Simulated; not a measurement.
# Refractive index and extinction of NaH

NaH, cubic, space group Fm3̄m (No. 225), with a = 4.880 Å. The response was computed with PBE, for independent particles, on a mesh of 6 × 6 × 6 k-points, with Gaussian lines of 0.25 eV full width. The curves follow from the dielectric function.

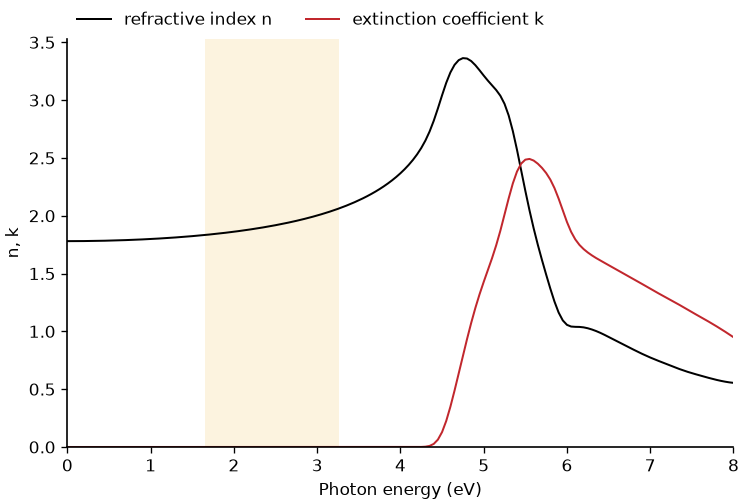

Far below the gap n is 1.78, and at 3 eV it has grown to 2.00. The smallest vertical gap on the mesh is 4.56 eV. n is largest at 4.8 eV, with 3.36. k, which sets how fast the wave dies away, is largest at 5.5 eV (2.49). Past its maximum n falls steeply while k is large: the anomalous dispersion of a strong absorption band. Visible light is shaded. All of it lies below the calculated gap, so a perfect crystal would be colourless at this level.

Weak waves in the curves can still stem from the k-mesh. Excitons, which would raise the index near the gap, are left out. Local fields are left out too. The smallest gap of all, 3.71 eV on the mesh, is indirect; the weak absorption that sets in there needs phonons and is missing here. PBE as a rule gives too small a gap, and with it too large a refractive index.

The run (SCF and optical response, PBE, NaH, 2 atoms, k-mesh 8×8×8, cutoff 420 eV, dense mesh 6×6×6) took 1.3 s on 4 threads of Arm Neoverse V1, shared host.
